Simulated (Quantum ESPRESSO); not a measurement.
# Structure of MnCoGe

MnCoGe in the hexagonal space group P6₃/mmc, with a = 4.080 Å and c = 5.115 Å. This is the relaxed structure, by PBE in Quantum ESPRESSO.

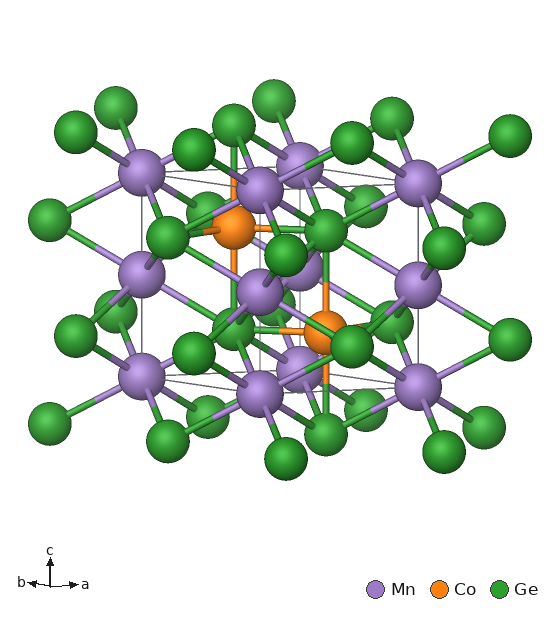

Thin lines mark the conventional cell. Atoms beyond the cell are drawn where they complete the neighbours of those inside.

**By how many Ge atoms is Mn surrounded, and in which shape?** Six Ge, at the corners of a distorted octahedron, 2.68 Å away.

**By how many Ge atoms is Co surrounded, and in which shape?** Five Ge, at the corners of a distorted trigonal bipyramid, three at 2.36 Å and two at 2.56 Å.

The run (Quantum ESPRESSO's pw.x, cell relaxation, PBE, spin-polarised, MnCoGe, 6 atoms, k-mesh 6×6×6, cutoff 612.3 eV) took 6.7 min on 4 MPI ranks of Arm Neoverse V1, shared host.

[This study's Quantum ESPRESSO runs used version 7.5.]
